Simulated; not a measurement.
# The crystal structure of Ti₃O₅

Ti₃O₅, orthorhombic, space group Cmcm (No. 63), a = 3.757 Å, b = 9.748 Å and c = 9.898 Å. The picture shows the structure after relaxing cell and atoms with PBEsol.

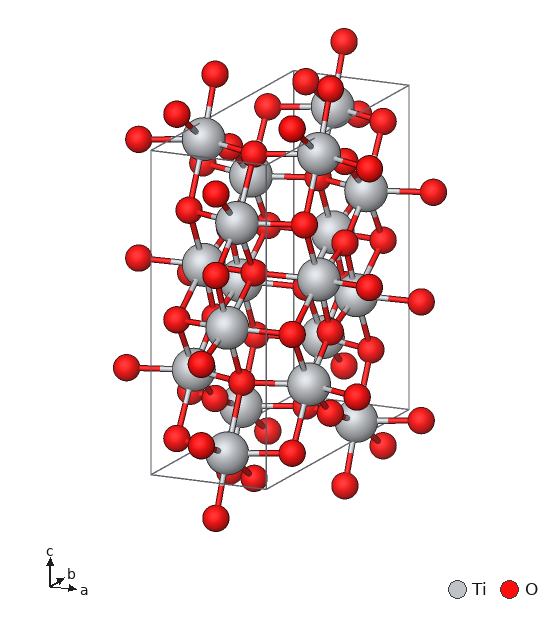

Thin lines mark the conventional cell. Atoms beyond the cell are drawn where they complete the neighbours of those inside.

Around each Ti lie six O, 1.89–2.20 Å away. The bonds link all atoms into one three-dimensional net.

The conventional cell holds 4 formula units in 362.6 Å³, which makes a density of 4.10 g/cm³. The run says nothing on whether this crystal structure is the stable one.

The run (cell relaxation, PBEsol, spin-polarised, Ti3O5, 16 atoms, k-mesh 11×11×4, cutoff 420 eV) took 9.3 min on 4 threads of Arm Neoverse V2, shared host.
